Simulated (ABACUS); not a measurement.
## Band-structure run of Ge (part 1 of 2)

System: Ge (I4₁/amd, 2 atoms in the cell).
Method: Kohn-Sham DFT of a periodic cell, M06-L, SG15 ONCV 1.2 PBE, no spin polarisation (ABACUS 3.10.1).

The structure derives from a Materials Project entry.

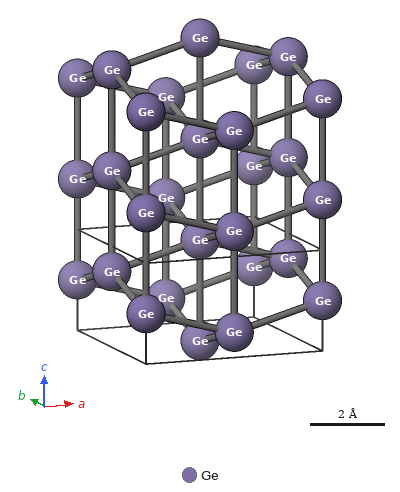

**Figure 1.** The input geometry (ball-and-stick view of the cell 2 times as large as that of the calculation, set on its symmetry axes, repeated 1 × 1 × 3, seen slightly off an axis). Near neighbours in the crystal (not all of them lie inside the picture): Ge has 6 Ge at 2.67 to 2.79 Å.

Input file
```
INPUT_PARAMETERS
suffix              Ge
calculation         scf
basis_type          pw
pseudo_dir          ./
symmetry            1
dft_functional      MGGA_X_M06_L+MGGA_C_M06_L
ecutwfc             91
pseudo_rcut         10
nspin               1
nbands              24
ks_solver           dav
smearing_method     fd
smearing_sigma      0.00367493
scf_thr             1e-08
scf_nmax            100
mixing_type         broyden
mixing_beta         0.7
cal_force           1
cal_stress          1
mixing_tau          1
out_chg             1
kpar                4
```

File STRU
```
ATOMIC_SPECIES
Ge 72.6300 Ge_ONCV_PBE-1.2.upf

LATTICE_CONSTANT
1.8897261246

LATTICE_VECTORS
-2.5744897190 2.5744897190 1.3974126432
2.5744897190 -2.5744897190 1.3974126432
2.5744897190 2.5744897190 -1.3974126432

ATOMIC_POSITIONS
Direct

Ge
0.0
2
0.5000000000 0.5000000000 0.0000000000 1 1 1
0.2500000000 0.7500000000 0.5000000000 1 1 1
```

File KPT
```
K_POINTS
0
Gamma
7 7 7 0 0 0
```

Machine: 4 threads of Intel Xeon (Sapphire Rapids), 16 GiB of memory available, shared host.

Launch command:
```bash
OMP_NUM_THREADS=1 mpirun -np 4 abacus > log
```

Log
```
ABACUS v3.10.1

               Atomic-orbital Based Ab-initio Computation at UStc

 ------------------------------------------------------------------------------------

 READING GENERAL INFORMATION
                           global_out_dir = OUT.Ge/
                           global_in_card = INPUT
                               pseudo_dir = ./
                              orbital_dir =
                                    DSIZE = 4
                                    GSIZE = 1

 READING UNITCELL INFORMATION
                                    ntype = 1
                  lattice constant (Bohr) = 1.88973
              lattice constant (Angstrom) = 1

 READING ATOM TYPE 1
                               atom label = Ge
                      L=0, number of zeta = 1
                      L=1, number of zeta = 1
                      L=2, number of zeta = 1
             number of atom for this type = 2

                        TOTAL ATOM NUMBER = 2
DIRECT COORDINATES
    atom                   x                   y                   z     mag                  vx                  vy                  vz
taud_Ge1            0.5000000000        0.5000000000        0.0000000000  0.0000        0.0000000000        0.0000000000        0.0000000000
taud_Ge2            0.2500000000        0.7500000000        0.5000000000  0.0000        0.0000000000        0.0000000000        0.0000000000

                          Volume (Bohr^3) = 250.014
                             Volume (A^3) = 37.0481

 Lattice vectors: (Cartesian coordinate: in unit of a_0)
             -2.57449            +2.57449            +1.39741
             +2.57449            -2.57449            +1.39741
             +2.57449            +2.57449            -1.39741
 Reciprocal vectors: (Cartesian coordinate: in unit of 2 pi/a_0)
                   +0           +0.194213           +0.357804
            +0.194213                  +0           +0.357804
            +0.194213           +0.194213                  +0
 The esolver type has been set to : ksdft_pw

                PAO radial cut off (Bohr) = 10

 Read in pseudopotential file is Ge_ONCV_PBE-1.2.upf
                     pseudopotential type = NC
          exchange-correlation functional = PBE
                 nonlocal core correction = 0
                        valence electrons = 14
                                     lmax = 2
                           number of zeta = 0
                     number of projectors = 6
                           L of projector = 0
                           L of projector = 0
                           L of projector = 1
                           L of projector = 1
                           L of projector = 2
                           L of projector = 2
 XC functional updated to : MGGA_X_M06_L+MGGA_C_M06_L
          exchange-correlation functional = MGGA_X_M06_L+MGGA_C_M06_L
     initial pseudo atomic orbital number = 0

 SETUP THE ELECTRONS NUMBER
            electron number of element Ge = 14
      total electron number of element Ge = 28
            AUTOSET number of electrons:  = 28
                           occupied bands = 14
                                   NBANDS = 24
                                   NLOCAL = 18

%%%%%%%%%%%%%%%%%%%%%%%%%%%%%%%%%%%%%%%%%%%%%%%%%%%%%%%%%%%%%%%%%%%%%%%%%%%%%%%%%%%%%%%%%%%%%%%%%%%%%%%%%%
 Warning: the number of valence electrons in pseudopotential > 4 for Ge: [Ar] 3d10 4s2 4p2
 Pseudopotentials with additional electrons can yield (more) accurate outcomes, but may be less efficient.
 If you're confident that your chosen pseudopotential is appropriate, you can safely ignore this warning.
%%%%%%%%%%%%%%%%%%%%%%%%%%%%%%%%%%%%%%%%%%%%%%%%%%%%%%%%%%%%%%%%%%%%%%%%%%%%%%%%%%%%%%%%%%%%%%%%%%%%%%%%%%

 SETUP THE PLANE WAVE BASIS
 energy cutoff for charge/potential (unit:Ry) = 364
            fft grid for charge/potential = [ 45, 45, 45 ]
                        fft grid division = [ 1, 1, 1 ]
        big fft grid for charge/potential = [ 45, 45, 45 ]
                                     nbxx = 91125
                                     nrxx = 91125

 SETUP PLANE WAVES FOR CHARGE/POTENTIAL
                    number of plane waves = 29337
                         number of sticks = 1053

 PARALLEL PW FOR CHARGE/POTENTIAL
     PROC   COLUMNS(POT)             PW
        1           1053          29337
 --------------- sum -------------------
        1           1053          29337
                            number of |g| = 1692
                                  max |g| = 32.925
                                  min |g| = 0

----------- Double Check Mixing Parameters Begin ------------
mixing_type: broyden
mixing_beta: 0.7
mixing_gg0: 1
mixing_gg0_min: 0.1
mixing_ndim: 8
----------- Double Check Mixing Parameters End ------------

 LATTICE VECTORS: (CARTESIAN COORDINATE: IN UNIT OF A0)
             -2.57449            +2.57449            +1.39741
             +2.57449            -2.57449            +1.39741
             +2.57449            +2.57449            -1.39741
                       right hand lattice = 1
                                   NORM_A = 3.89984
                                   NORM_B = 3.89984
                                   NORM_C = 3.89984
                           ALPHA (DEGREE) = 97.377
                           BETA  (DEGREE) = 97.377
                           GAMMA (DEGREE) = 138.005

 The lattice vectors have been changed (STRU_SIMPLE.cif)

(for optimal symmetric configuration:)
                             BRAVAIS TYPE = 6
                     BRAVAIS LATTICE NAME = 06. Tetrogonal I (body-centered)
                                    ibrav = 6
                                    IBRAV = 6
                                  BRAVAIS = BODY CENTERED TETROGONAL CELL
                       LATTICE CONSTANT A = 5.14898
                                C/A RATIO = 0.542792
Original cell was already a primitive cell.
                        ROTATION MATRICES = 16
              PURE POINT GROUP OPERATIONS = 8
                   SPACE GROUP OPERATIONS = 16
                                       C2 = 3
                                       C3 = 0
                                       C4 = 0
                                       C6 = 0
                                       S1 = 2
                                       S3 = 0
                                       S4 = 2
                                       S6 = 0
                              POINT GROUP = D_2d
               POINT GROUP IN SPACE GROUP = D_4h

 SETUP K-POINTS
                                    nspin = 1
                   Input type of k points = Monkhorst-Pack(Gamma)
                                   nkstot = 343
                       right hand lattice = 1
(for reciprocal lattice: )
                             BRAVAIS TYPE = 6
                     BRAVAIS LATTICE NAME = 06. Tetrogonal I (body-centered)
                                    ibrav = 6
                       right hand lattice = 1
(for k-lattice: )
                             BRAVAIS TYPE = 6
                     BRAVAIS LATTICE NAME = 06. Tetrogonal I (body-centered)
                                    ibrav = 6
                       right hand lattice = 1
                        ROTATION MATRICES = 16
                               nkstot_ibz = 40
K-POINTS REDUCTION ACCORDING TO SYMMETRY
     IBZ    DIRECT_X    DIRECT_Y    DIRECT_Z  WEIGHT  ibz2bz
       1  0.00000000  0.00000000  0.00000000  0.0029       0
       2 -0.14285714  0.00000000  0.14285714  0.0233       1
       3 -0.28571429  0.00000000  0.28571429  0.0233       2
       4 -0.42857143  0.00000000  0.42857143  0.0233       3
       5 -0.14285714 -0.14285714  0.28571429  0.0233       8
       6 -0.14285714 -0.28571429  0.42857143  0.0466       9
       7  0.42857143  0.14285714  0.42857143  0.0466      10
       8 -0.14285714  0.42857143 -0.28571429  0.0466      11
       9 -0.14285714  0.28571429 -0.14285714  0.0466      12
      10 -0.14285714  0.14285714  0.00000000  0.0117      13
      11  0.28571429  0.28571429  0.42857143  0.0233      16
      12  0.42857143  0.28571429  0.28571429  0.0466      17
      13 -0.28571429  0.42857143 -0.14285714  0.0466      18
      14 -0.28571429  0.28571429  0.00000000  0.0117      19
      15  0.42857143  0.42857143  0.14285714  0.0233      24
      16 -0.42857143  0.42857143  0.00000000  0.0117      25
      17 -0.14285714 -0.14285714  0.42857143  0.0233      57
      18  0.42857143  0.14285714  0.28571429  0.0466      58
      19 -0.14285714  0.14285714  0.14285714  0.0117      62
      20  0.28571429  0.28571429  0.28571429  0.0233      65
      21  0.42857143  0.28571429  0.14285714  0.0233      66
      22 -0.28571429  0.28571429  0.14285714  0.0233      68
      23 -0.28571429  0.14285714  0.28571429  0.0233      69
      24 -0.42857143  0.42857143  0.14285714  0.0233      74
      25 -0.42857143  0.28571429  0.28571429  0.0466      75
      26 -0.42857143  0.14285714  0.42857143  0.0233      76
      27  0.42857143  0.42857143  0.28571429  0.0233      81
      28  0.42857143  0.28571429  0.42857143  0.0466      82
      29  0.42857143  0.14285714 -0.42857143  0.0233      83
      30  0.28571429  0.28571429 -0.42857143  0.0233      89
[... 10 further k points ...]

                               nkstot now = 40
[... K-POINTS DIRECT COORDINATES: 40 rows ...]

           k-point number in this process = 10
       minimum distributed K point number = 10
[... stars of the k points ...]

[... K-POINTS CARTESIAN COORDINATES: 10 rows ...]

[... K-POINTS DIRECT COORDINATES: 10 rows ...]

 SETUP PLANE WAVES FOR WAVE FUNCTIONS
     energy cutoff for wavefunc (unit:Ry) = 91
              fft grid for wave functions = [ 45, 45, 45 ]
                    number of plane waves = 4885
                         number of sticks = 315

 PARALLEL PW FOR WAVE FUNCTIONS
     PROC   COLUMNS(POT)             PW
        1            315           4885
 --------------- sum -------------------
        1            315           4885

 SETUP NONLOCAL PSEUDOPOTENTIALS IN PLANE WAVE BASIS
 Ge non-local projectors:
 projector 1 L=0
 projector 2 L=0
 projector 3 L=1
 projector 4 L=1
 projector 5 L=2
 projector 6 L=2
      TOTAL NUMBER OF NONLOCAL PROJECTORS = 36

 Init Non-Local PseudoPotential table :
 Init Non-Local-Pseudopotential done.

                                     npwx = 3681

 -------------------------------------------
 SELF-CONSISTENT
 -------------------------------------------
                                 init_chg = atomic

 PW ALGORITHM --------------- ION=   1  ELEC=   1--------------------------------

 Notice: Threshold on eigenvalues was too large.
 hsover_error=0.28 > DRHO=0.0625881
 Origin diag ethr = 0.01
 New diag ethr = 0.000223529

 Density error is 0.0624563410515
                          Error Threshold = 0.000223529098799
----------------------------------------------------------
     Energy           Rydberg                 eV
----------------------------------------------------------
 E_KohnSham     -281.5154776781      -3830.2145716144
 E_Harris       -278.8673749328      -3794.1852853885
 E_Fermi        1.0045470982         13.6675644455
----------------------------------------------------------

 PW ALGORITHM --------------- ION=   1  ELEC=   2--------------------------------

 Density error is 0.0130401899724
                          Error Threshold = 0.000223058360898
----------------------------------------------------------
     Energy           Rydberg                 eV
----------------------------------------------------------
 E_KohnSham     -281.6643707993      -3832.2403664550
 E_Harris       -280.2103325675      -3812.4571613931
 E_Fermi        1.0311466888         14.0294704416
----------------------------------------------------------

 PW ALGORITHM --------------- ION=   1  ELEC=   3--------------------------------

 Density error is 0.00239379051554
                          Error Threshold = 4.65721070442e-05
----------------------------------------------------------
     Energy           Rydberg                 eV
----------------------------------------------------------
 E_KohnSham     -281.6764440917      -3832.4046320250
 E_Harris       -281.2317558507      -3826.3543381149
 E_Fermi        1.0378581731         14.1207848705
----------------------------------------------------------

 PW ALGORITHM --------------- ION=   1  ELEC=   4--------------------------------

 Density error is 0.00107318411415
                          Error Threshold = 8.54925184121e-06
----------------------------------------------------------
     Energy           Rydberg                 eV
```
